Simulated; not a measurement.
## The antisite As_Ga in GaAs (F-43m) at charge +1

Aim: the structure, spin and electronic states of As_Ga in GaAs (F-43m) with charge +1. The model is a cell of 64 host atoms with 1 Ga taken out and 1 As put in.

Calculated with an electronic-structure code; plane-wave PAW DFT, PBEsol; relaxation of all atoms of a supercell at fixed charge in a uniform background; PAW set soft_1.

### Step 1. Set-up

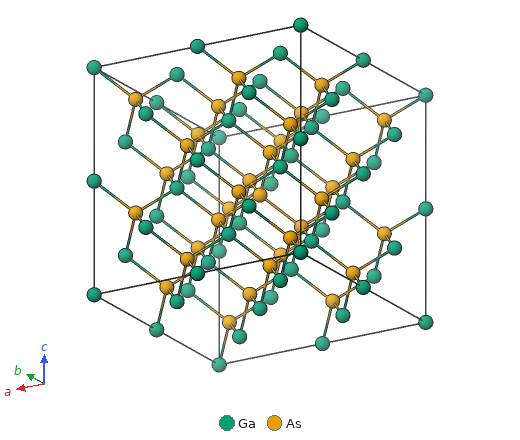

The cell as given, from a free direction (gallium teal, arsenic orange). Bonds to atoms that aren't drawn are left out. Some periodic images of atoms are drawn too.

The cell holds 64 atoms: 31 Ga and 33 As. Cell: a = 11.320 Å, b = 11.320 Å, c = 11.320 Å, α = 90.0°, β = 90.0°, γ = 90.0°. It derives from GaAs (space group F-43m). Nearest the centre at fractional (0.500, 0.500, 0.500): As57 at 0.00 Å, As8 at 2.45 Å, As46 at 2.45 Å, As31 at 2.45 Å, As53 at 2.45 Å, Ga27 at 4.00 Å, Ga19 at 4.00 Å, Ga12 at 4.00 Å. The cell carries charge +1.

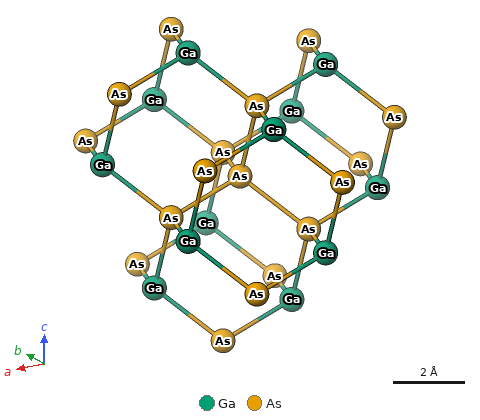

The atoms within 5 Å of the centre.

As a file:

```xyz
64
Lattice="11.3200 0.0000 0.0000 0.0000 0.0000 -11.3200 0.0000 11.3200 0.0000" Properties=species:S:1:pos:R:3 pbc="T T T"
Ga    0.0000    0.0000    0.0000
Ga    0.0000    2.8300   -2.8300
Ga    2.8300    2.8300    0.0000
Ga    2.8300    0.0000   -2.8300
As    1.4150    4.2450   -1.4150
As    1.4150    1.4150   -4.2450
As    4.2450    1.4150   -1.4150
As    4.2450    4.2450   -4.2450
Ga    0.0000    5.6600    0.0000
Ga    0.0000    8.4900   -2.8300
Ga    2.8300    8.4900    0.0000
Ga    2.8300    5.6600   -2.8300
As    1.4150    9.9050   -1.4150
As    1.4150    7.0750   -4.2450
As    4.2450    7.0750   -1.4150
As    4.2450    9.9050   -4.2450
Ga    0.0000    0.0000   -5.6600
Ga    0.0000    2.8300   -8.4900
Ga    2.8300    2.8300   -5.6600
Ga    2.8300    0.0000   -8.4900
As    1.4150    4.2450   -7.0750
As    1.4150    1.4150   -9.9050
As    4.2450    1.4150   -7.0750
As    4.2450    4.2450   -9.9050
Ga    0.0000    5.6600   -5.6600
Ga    0.0000    8.4900   -8.4900
Ga    2.8300    8.4900   -5.6600
Ga    2.8300    5.6600   -8.4900
As    1.4150    9.9050   -7.0750
As    1.4150    7.0750   -9.9050
As    4.2450    7.0750   -7.0750
As    4.2450    9.9050   -9.9050
Ga    5.6600    0.0000    0.0000
Ga    5.6600    2.8300   -2.8300
Ga    8.4900    2.8300    0.0000
Ga    8.4900    0.0000   -2.8300
As    7.0750    4.2450   -1.4150
As    7.0750    1.4150   -4.2450
As    9.9050    1.4150   -1.4150
As    9.9050    4.2450   -4.2450
Ga    5.6600    5.6600    0.0000
Ga    5.6600    8.4900   -2.8300
Ga    8.4900    8.4900    0.0000
Ga    8.4900    5.6600   -2.8300
As    7.0750    9.9050   -1.4150
As    7.0750    7.0750   -4.2450
As    9.9050    7.0750   -1.4150
As    9.9050    9.9050   -4.2450
Ga    5.6600    0.0000   -5.6600
Ga    5.6600    2.8300   -8.4900
Ga    8.4900    2.8300   -5.6600
Ga    8.4900    0.0000   -8.4900
As    7.0750    4.2450   -7.0750
As    7.0750    1.4150   -9.9050
As    9.9050    1.4150   -7.0750
As    9.9050    4.2450   -9.9050
As    5.6600    5.6600   -5.6600
Ga    5.6600    8.4900   -8.4900
Ga    8.4900    8.4900   -5.6600
Ga    8.4900    5.6600   -8.4900
As    7.0750    9.9050   -7.0750
As    7.0750    7.0750   -9.9050
As    9.9050    7.0750   -7.0750
As    9.9050    9.9050   -9.9050
```

Screening for the image-charge correction: ε∞ = 14.26, ε0 = 16.21, computed on the host (DFPT, PBEsol).

The cell's shortest repeat is 11.3 Å.

Spin is on, and the cell's moment is fixed at 1 μB.

### Step 2. Geometry, PBEsol

Random displacements of about 0.04 Å break the site symmetry at the start, so that the relaxation can reach a distorted minimum if there is one. Forces are taken at one point at (¼, ¼, ¼). The cell holds 1 electron fewer than the neutral one, with a uniform background that keeps it neutral on the whole. The electron count is odd, so at least one spin is unpaired; this run locks the moment at 1 μB.

Contents of qp1_M1.relax/input.yaml:

```yaml
crystal:
  lattice:
    - [5.66, 0.0, 0.0]
    - [0.0, 0.0, -5.66]
    - [0.0, 5.66, 0.0]
  atoms:
    - { symbol: Ga, position: [0.0, 0.0, 0.0] }
    - { symbol: Ga, position: [0.0, 0.5, 0.5] }
    - { symbol: Ga, position: [0.5, 0.0, 0.5] }
    - { symbol: Ga, position: [0.5, 0.5, 0.0] }
    - { symbol: As, position: [0.25, 0.25, 0.75] }
    - { symbol: As, position: [0.25, 0.75, 0.25] }
    - { symbol: As, position: [0.75, 0.25, 0.25] }
    - { symbol: As, position: [0.75, 0.75, 0.75] }
  supercell: [2, 2, 2]
  defects: [{ substitution: { at: 56, symbol: As } }]
total_charge: 1
basis:
  ecutwfc: 420
  xc_grid: 2
hamiltonian:
  xc: pbesol
  pseudopotentials: { kind: paw, paw: { folder: soft_1 }, xc_functional: pbe }
kpoints:
  mp_grid: { grid: [1, 1, 1], shift: [0.25, 0.25, 0.25] }
magnetization:
  spin_polarized: true
  initial_magnetization: 1
  spin_locking: { lock_magnetization: hard }
scf:
  occupations: { method: fixed }
  max_iter: 100
output:
  forces: true
  charged_corrections:
    epsilon: 14.26
    static_epsilon: 16.21
    defect_position: [0.5, 0.5, 0.5]
relax:
  f_tol: 0.015
  max_steps: 60
  random_displacement: { amplitude: 0.04, seed: 438 }
checkpoint:
  write: "../qp1_M1.relax.run"
  compress: false
  write_wavefunctions: true
  write_every: 100000
```

The run is started by

```sh
> dft run input.yaml --threads 32 --pin off --max-ram 84787MiB --backend cuda --events-out ev --progress --plain --runs-dir out --max-vram 78GiB
```

Numbers of over 12 decimals in the logs are rounded to 6 here.

Output:

```text
[... repeated set-up lines and file paths are left out, and long positions are rounded to six places ...]
Engine: dft, aarch64-unknown-linux-gnu
Pseudopotentials: kind: paw
Pseudopotential: Ga, paw, valence charge 13, recommended cutoff 420 eV (normal), soft_1/Ga.paw
Pseudopotential: As, paw, valence charge 15, recommended cutoff 420 eV (normal), soft_1/As.paw
Functional definition: PBEsol
  exchange = pbesol_x
  correlation = pbesol_c
[...]
Crystal: 64 atoms, lattice volume = 1450.572 Å³
Basis set: ecut = 420 eV, 28353 PW (Γ), exchange–correlation on 160×160×160 points (8 copies of the dense FFT grid, shifted against one another)
Bands: 539, of which v1, the nominal top of the filled ones, is band 449 counted from 1 (448 counted from 0)
Symmetry: 1 space group operations
k-points: 1
Non-local potential: Ga, projectors of the file, l = 0: 2, l = 1: 2, l = 2: 3, l = 3: 1
Non-local potential: As, projectors of the file, l = 0: 2, l = 1: 2, l = 2: 3, l = 3: 1
PAW form: soft (Blöchl's): semilocal exchange-correlation on the pseudo side does not see the compensation charge
PAW frozen core: Ga, regenerated for the run's functional, and the local potential with it (the file was generated under x = pbe(κ = 0.804, μ = 0.219515), c = pbe(β = 0.066725))
PAW frozen core: As, regenerated for the run's functional, and the local potential with it (the file was generated under x = pbe(κ = 0.804, μ = 0.219515), c = pbe(β = 0.066725))
PAW one-centre angular grid: Ga, 590 points (default); XC on 64 Gauss nodes
PAW one-centre angular grid: As, 590 points (default); XC on 64 Gauss nodes
Initial density: superposition of atomic densities (chi_scale 0.1, normalization cell)
Starting moments: Σ|m| = 1 μB on 64 of 64 sites
Initial wavefunctions: pseudopotential atomic-orbital guess
[...]
Functional: x = pbesol(κ = 0.804, μ = 0.123457), c = pbesol(β = 0.046)
iter 1 solved again at ethr=2.45e-3 eV; its pass at ethr=3.10e-3 eV (dr2=2.20e1 eV) is discarded
SCF iter   1: F=—  HF=-274900.242758 eV  |Δ(HF+E_count)|=         —  Δρ=1.98e-2 (↑1.90e-2 ↓1.98e-2)  dr2=2.20e1  dr2_m=4.41e-2  M=1.000 μB ∫|m|=1.024 μB  Hψ=4550
preconditioner: auto → Resta (q_TF=auto, 2.518 Å⁻¹)  ε∞=3.8  [insulator: Δε(μ)=0.565 eV  Ē_g=13.990 eV  n_scr=388 (ndim 8)  ℏωp=23.2 eV  f_vac=0.001  ε∞_Penn≈3.8]
spin=Collinear: Resta preconditioning applied to the charge; magnetization (m = ρ↑ − ρ↓) channel mixes plain (no charge-response kernel on spin).
SCF iter   2: F=—  HF=-274897.190219 eV  |Δ(HF+E_count)|=    3.05e0  Δρ=1.50e-2 (↑1.43e-2 ↓1.50e-2)  dr2=1.06e1  dr2_m=2.36e-2  M=1.000 μB ∫|m|=1.031 μB  Hψ=920
[...]
SCF iter   9: F=-274895.040326 eV  HF=-274895.040323 eV  |Δ(HF+E_count)|=   6.61e-6  Δρ=6.73e-6 (↑6.47e-6 ↓6.73e-6)  dr2=1.54e-6  dr2_m=3.60e-9  M=1.000 μB ∫|m|=1.107 μB  Hψ=3186
SCF 1 converged in 9 iterations: F = -274895.040326 eV  dr2 = 1.54e-6
  greatest PAW one-centre occupation: 0.999 electrons in one spin orbital (limit 2), on the As atom at site 56 (counted from 0), in its partial waves of l = 2
relax step   1: F+E_penalty+E_count = -274895.04032585 eV  Δ(F+E_penalty+E_count) = +0.000e0 eV  max|allowed force component| = 9.099e-1 eV/Å  Δτ_max = 0.0000 Å  (9 SCF iters, dr2 threshold 5.63e-6 eV, accepted)
[... the SCF cycles and remarks between the steps are left out from here to the last step ...]
relax step   2: F+E_penalty+E_count = -274895.75253657 eV  Δ(F+E_penalty+E_count) = -7.122e-1 eV  max|allowed force component| = 1.731e-1 eV/Å  Δτ_max = 0.1466 Å  (6 SCF iters, dr2 threshold 5.17e-5 eV, accepted)
relax step   3: F+E_penalty+E_count = -274895.78915612 eV  Δ(F+E_penalty+E_count) = -3.662e-2 eV  max|allowed force component| = 5.886e-2 eV/Å  Δτ_max = 0.0479 Å  (6 SCF iters, dr2 threshold 1.87e-6 eV, accepted)
relax step   4: F+E_penalty+E_count = -274895.76801513 eV  Δ(F+E_penalty+E_count) = +2.114e-2 eV  max|allowed force component| = 2.215e-1 eV/Å  Δτ_max = 0.0997 Å  (8 SCF iters, rejected (line search))
[...]
SCF iter   1: F=—  HF=-274895.793228 eV  |Δ(HF+E_count)|=         —  Δρ=8.03e-4 (↑7.24e-4 ↓8.03e-4)  dr2=1.78e-2  dr2_m=7.55e-4  M=1.000 μB ∫|m|=1.112 μB  Hψ=2813
[...]
SCF iter   2: F=—  HF=-274895.790379 eV  |Δ(HF+E_count)|=   2.85e-3  Δρ=5.68e-4 (↑5.23e-4 ↓5.68e-4)  dr2=8.70e-3  dr2_m=4.13e-4  M=1.000 μB ∫|m|=1.112 μB  Hψ=1364
SCF iter   3: F=—  HF=-274895.792093 eV  |Δ(HF+E_count)|=   1.71e-3  Δρ=6.56e-5 (↑6.56e-5 ↓5.68e-5)  dr2=1.84e-4  dr2_m=7.82e-6  M=1.000 μB ∫|m|=1.112 μB  Hψ=1807
SCF iter   4: F=—  HF=-274895.789872 eV  |Δ(HF+E_count)|=   2.22e-3  Δρ=2.33e-5 (↑2.33e-5 ↓2.18e-5)  dr2=3.64e-5  dr2_m=9.74e-7  M=1.000 μB ∫|m|=1.112 μB  Hψ=1805
SCF iter   5: F=—  HF=-274895.792609 eV  |Δ(HF+E_count)|=   2.74e-3  Δρ=6.55e-6 (↑5.98e-6 ↓6.55e-6)  dr2=2.55e-6  dr2_m=8.12e-8  M=1.000 μB ∫|m|=1.112 μB  Hψ=1805
SCF iter   6: F=—  HF=-274895.792610 eV  |Δ(HF+E_count)|=   5.76e-7  Δρ=3.06e-6 (↑2.96e-6 ↓3.06e-6)  dr2=5.47e-7  dr2_m=1.29e-8  M=1.000 μB ∫|m|=1.112 μB  Hψ=1805
SCF iter   7: F=—  HF=-274895.792610 eV  |Δ(HF+E_count)|=   1.73e-7  Δρ=1.32e-6 (↑1.32e-6 ↓1.29e-6)  dr2=1.03e-7  dr2_m=1.45e-9  M=1.000 μB ∫|m|=1.112 μB  Hψ=1805
SCF iter   8: F=-274895.792610 eV  HF=-274895.792610 eV  |Δ(HF+E_count)|=   2.18e-8  Δρ=3.64e-7 (↑3.62e-7 ↓3.64e-7)  dr2=1.03e-8  dr2_m=2.37e-11  M=1.000 μB ∫|m|=1.112 μB  Hψ=3412
SCF 5 converged in 8 iterations: F = -274895.792610 eV  dr2 = 1.03e-8
relax step   5: F+E_penalty+E_count = -274895.79260982 eV  Δ(F+E_penalty+E_count) = -3.454e-3 eV  max|allowed force component| = 1.052e-2 eV/Å  Δτ_max = 0.0115 Å  (8 SCF iters, accepted)
[...]
NSCF: frozen V_eff on 1 k-points
the band table was solved once a step of the walk had ended and its energy, with any forces and stress, was formed, with the checks that follow a solve (4465 applications of the Hamiltonian). They found nothing against the state; [...]
SCF converged after 8 iterations
Stability checked in part: among states of this total moment the steps that led to this state did not find it unstable. No probe was made; neither looks for a lower state of another moment (fixed_total_moment; see scf.lower_state_search)
Magnetization: 1.0000 μB (449.0000 up, 448.0000 down)
Absolute magnetization: 1.0991 μB (∫|ρ↑−ρ↓|, with the PAW one-centre terms)
Spin contamination: 0.0013 ħ² per cell (⟨S²⟩ above its minimum at these occupations)
Per-site moments (μB) at R_I (Å): [(-4.838555860326682e-5, 1.009881), (0.000722685, 1.009433), (0.000725368, 1.009447), [... 6 left out ...]
Free energy (F): -274895.792610 eV
Harris-Foulkes:  -274895.792610 eV  (|F-HF|=4.83e-9)
Internal energy: -274895.792610 eV  (E = F + TS)
E sigma→0 (E₀):  -274895.792610 eV
Fermi energy:    8.016000 (↑ 8.016000, ↓ 7.517017) eV
--- Per-component energies (eV) ---
  E_band       = -10587.810343
  E_kinetic    = 6688.088490
  E_local      = -117817.136839  (includes V_loc(G=0)·N_el)
  E_nonlocal   = -15791.364068
  E_hartree    = 68422.519563
  E_xc         = -4250.124606
  E_vxc        = -4161.679383  (∫ρ·V_xc dr)
  E_paw        = -125558.084649  (= ΣΔE_a)
  E_vpaw       = -16350.746795  (= ΣTr[D̂ρ^β])
  E_aug_tail   = -0.007703  (compensation charges beyond the density's cutoff)
  E_ewald      = -86648.327347
  E_core_change = 58.644549  (= ΣΔE_core)
  E_smearing   = -0.000000  (= −TS)
  E_closure    = 0.000000  (closes the sum)
  E_deformation_potential = 13.871878  (in the stress; not in F)
  Σ components = -274895.792610   (vs F -274895.792610, Δ=0.00e0)
--- Forces (eV/Å), atoms counted from 1 ---
  atom   1  Ga     0.00120381     0.00122378    -0.00188862
  atom   2  Ga    -0.00233814     0.00084780    -0.00136153
  [... 4 atoms left out ...]
  [... 58 more lines of this table ...]
  max |Σ_I F_I| component: 5.81e-6 eV/Å
--- Charged-cell corrections in eV (Makov–Payne, q = +1.000 e, ε = 16.210) ---
  F (periodic)     = -274895.792610  (uncorrected; the corrections below are reported, never added to it)
  E_corr1          = +0.111326  (monopole, q²α_M/2εL)
  F Makov-Payne    = -274895.681284  (F + E_corr1; no measured alignment; for a localised charge, not one spread in a band: unchecked)
  no potential alignment in this run, which stands beside a crystal: run the host's input off dft write-host-input, and read the two finished runs by dft place-levels (neither reads a slab, a wire or a sheet, whose cell leaves a vacuum)
--- Band table (eV) ---
  k-point 0 ↑: bands = ["-28.6630", "-28.6542", "-28.6541", "-28.6460", "-28.6459", "-27.8932", "-27.8589", "-27.8589", "-27.7971", [... rest cut ...]
  k-point 0 ↓: bands = ["-28.6267", "-28.6258", "-28.6257", "-28.6175", "-28.6174", "-27.8809", "-27.8491", "-27.8490", "-27.7690", [... rest cut ...]
--- Relaxed structure (5 steps of the walk, 4 accepted, 0 SCFs on fresh bases) ---
  F+E_penalty+E_count = -274895.79260982 eV   max|allowed force component| = 1.052e-2 eV/Å
  atoms:
    - { symbol: Ga, position: [-0.000667, -0.000418, -0.000363] }
    - { symbol: Ga, position: [-6.709997158144915e-5, 0.249411, 0.249442] }
    [... 4 atoms left out ...]
  [... 58 more lines of this table ...]
```

Elapsed: 11 s, on 1 × NVIDIA GB200 with 32 threads of Arm Neoverse V2, shared host; peak memory 2.5 GiB; 23 s of CPU time.

The steps of the relaxation:

```tsv
step	energy less that of the first step (eV)	largest force component (eV/Å)
1	0.0000	0.9099
2	-0.7122	0.1731
3	-0.7488	0.0589
4	-0.7277	0.2215
5	-0.7523	0.0105
```

Relaxation step 4 was tried and not accepted.

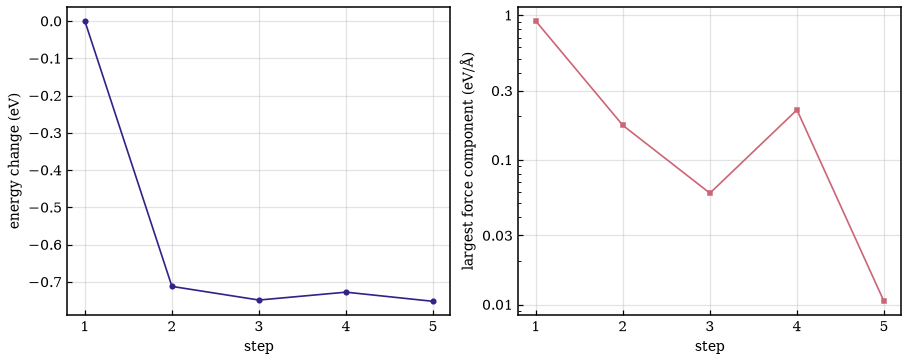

Energy and largest force along the relaxation.

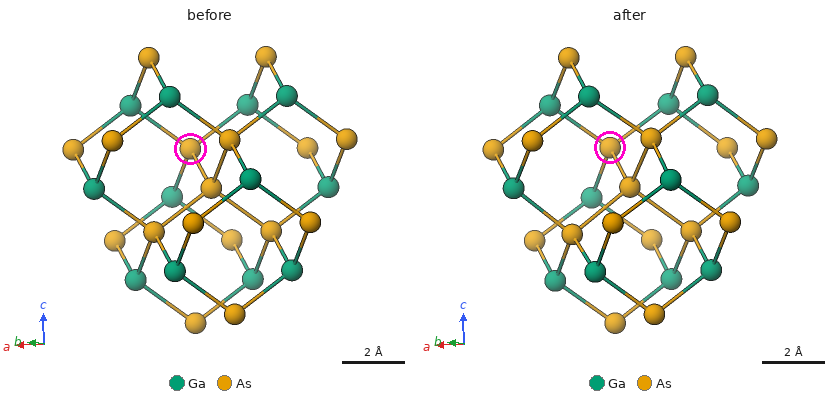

Before and after: the atoms that start within 5 Å of the centre. As46, which moves most, is ringed if it is among them.

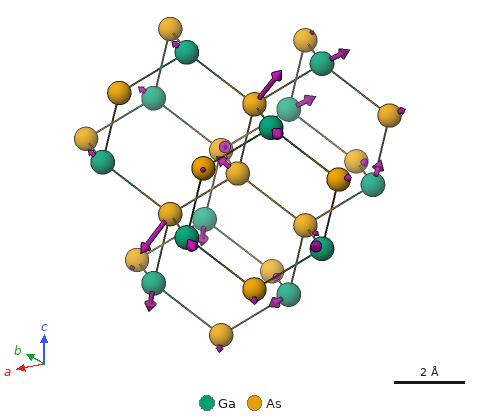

Displacements in the relaxation from the typed sites near the centre, exaggerated, the mean shift taken out; the longest in the cell stands for 0.11 Å.

The atoms that moved most (Å, from the sites as typed, ahead of the random displacement, the mean shift of all atoms taken out):

```tsv
atom	dx	dy	dz	length
As46	0.043	0.044	0.089	0.108
As53	0.043	-0.088	-0.043	0.107
As31	-0.088	0.042	-0.042	0.106
Ga28	-0.036	-0.032	-0.029	0.057
Ga42	-0.032	0.029	0.036	0.056
Ga44	0.028	-0.032	0.037	0.056
Ga50	-0.032	-0.037	-0.028	0.056
Ga51	0.028	-0.037	0.032	0.056
```

The largest force component ends at 0.0105 eV/Å, within the tolerance of 0.015 eV/Å. The energy fell by 0.75 eV, counted from the randomly displaced start.

Neighbours of As57 at the end:

```tsv
atom	distance (Å)
As8	2.511
As31	2.537
As53	2.539
As46	2.539
Ga58	3.983
Ga59	3.985
Ga60	3.985
Ga27	4.048
Ga42	4.049
Ga50	4.049
Ga28	4.049
Ga44	4.049
Ga51	4.049
Ga12	4.050
Ga19	4.051
Ga34	4.051
```

### Step 3. A series in k-points

Contents of qp1_M1.kg/input.yaml:

```yaml
crystal:
  checkpoint: "../qp1_M1.relax.run"
  host: checkpoint
total_charge: 1
basis:
  ecutwfc: 420
  xc_grid: 2
hamiltonian:
  xc: pbesol
  pseudopotentials: { kind: paw, paw: { folder: soft_1 }, xc_functional: pbe }
kpoints:
  mp_grid: { grid: [1, 1, 1] }
magnetization:
  spin_polarized: true
  initial_magnetization: 1
  spin_locking: { lock_magnetization: hard }
scf:
  occupations: { method: fixed }
  max_iter: 100
output:
  forces: true
  charged_corrections:
    epsilon: 14.26
    static_epsilon: 16.21
    defect_position: [0.5, 0.5, 0.5]
  eigenvalues: true
checkpoint:
  read: "../qp1_M1.relax.run"
  write: "../qp1_M1.kg.run"
  compress: false
  write_wavefunctions: false
  write_every: 100000
```

Single points on the same structure, on 1 × NVIDIA GB200 with 32 threads of Arm Neoverse V2, shared host:

```tsv
setting	threads	energy less the last (eV)	largest force (eV/Å)	SCF cycles	time	peak memory (GiB)
1x1x1 Gamma-centred	32	6.0532	0.209	16	3.3 s	1.3
1x1x1 Gamma-centred	32	6.0369	0.246	10	2.8 s	1.4
1x1x1 shifted 0.25 0.25 0.25	32	0.0508	0.011	2	2.6 s	2.0
2x2x2 Gamma-centred	32	0.2204	0.133	9	6.2 s	1.9
2x2x2 Gamma-centred	32	0.2140	0.113	9	7.2 s	1.8
2x2x2 shifted 0.5 0.5 0.5	32	0.0786	0.164	8	4.9 s	1.9
3x3x3 Gamma-centred	32	0.0165	0.118	9	18 s	2.5
3x3x3 Gamma-centred	32	0.0156	0.115	9	17 s	2.5
4x4x4 shifted 0.5 0.5 0.5	32	0.0000	0.117	9	36 s	2.9
```

### Step 4. Outcome

```yaml
charge: +1
total_moment: 1.00 μB, locked in the input
energy_gained_in_the_first_finished_relaxation_of_this_state_as_set_up: 0.75 eV, from the randomly displaced start
largest_displacement_from_the_ideal_sites: 0.11 Å
neighbours_of_as57: As 2.51, As 2.54, As 2.54, As 2.54, Ga 3.98, Ga 3.98, Ga 3.99 Å
move_of_as57_off_its_site: 0.04 Å
```

In words: At charge +1 the cell relaxes by 0.75 eV from its start (a figure that depends in part on that start) in its first finished relaxation; after the last one (PBEsol) atoms stand up to 0.11 Å from the ideal sites. The energy fell by 0.752 eV from the randomly displaced start; against the sites as typed, As46 ends farthest off, by 0.11 Å, once the mean shift is taken out. The character of the states at the filling edge was not obtained, because no run with that analysis finished for this charge. Keep in mind: one k-point off the zone centre stands for the whole zone; PBEsol makes the gap too small and tends to spread out bound carriers.

[Logs are printed without paths, hosts, clocks, repeated set-up lines and the standing remarks that a program may print on its own settings, such as how far it seeks lower states.]

[Hosts, paths, dates, database ids (printed as entryN), source tags and the programs' standing remarks are cut or masked in the printed files.]

[A defect's name tells the site on which it was built; relaxed atoms can leave that site.]

[For some hosts the program warned that the k-mesh of the response run may be too coarse for force constants and the static dielectric constant; such warnings are not shown here.]
